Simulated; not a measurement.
# ¹³⁷Ba MAS NMR of BaTiO₃ at two fields

Barioperovskite (BaTiO₃), orthorhombic, space group Amm2 (No. 38). The field gradients at the nuclei come from a PBEsol calculation by the program. ¹³⁷Ba has spin 3/2. Drawn is its central transition under fast spinning, to second order in the quadrupolar coupling, with 2.2 ppm of broadening; dotted lines mark the isotropic shift.

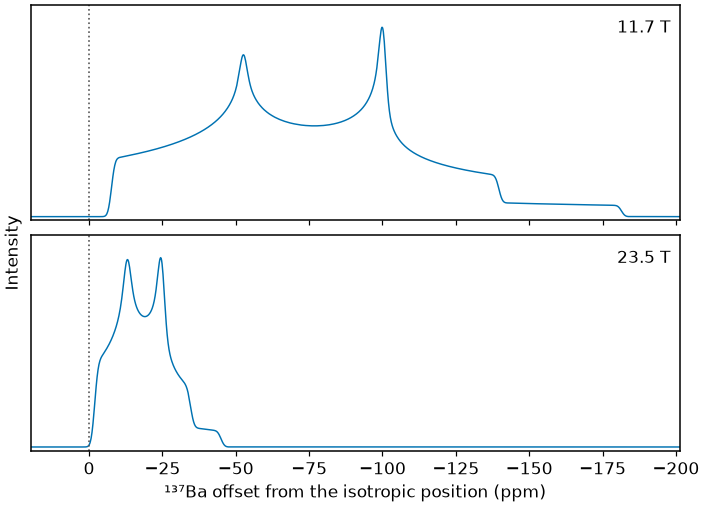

| site | neighbours | atoms in the computed cell | C_Q (MHz) | η |
| --- | --- | --- | --- | --- |
| Ba | 12 O at 2.76 to 2.93 Å | 1 | 2.95 | 0.45 |

The steps and horns of the line aren't separate sites; they belong to crystallites turned differently against the field. The second-order effect pulls the line to the right of its isotropic position, the centre of gravity of Ba by 74.9 ppm at 11.7 T and by 18.6 ppm at 23.5 T. In ppm it falls with the square of the field, so the width shrinks by the same factor, 4.0. This is the form between about 190 and 280 K; at room temperature BaTiO₃ is tetragonal (P4mm).

Cost of the run (SCF and fields at the nuclei, PBEsol, BaTiO3, 5 atoms, k-mesh 7×7×7, cutoff 420 eV): 3.9 s of wall time on 4 threads of Arm Neoverse V2, shared host.
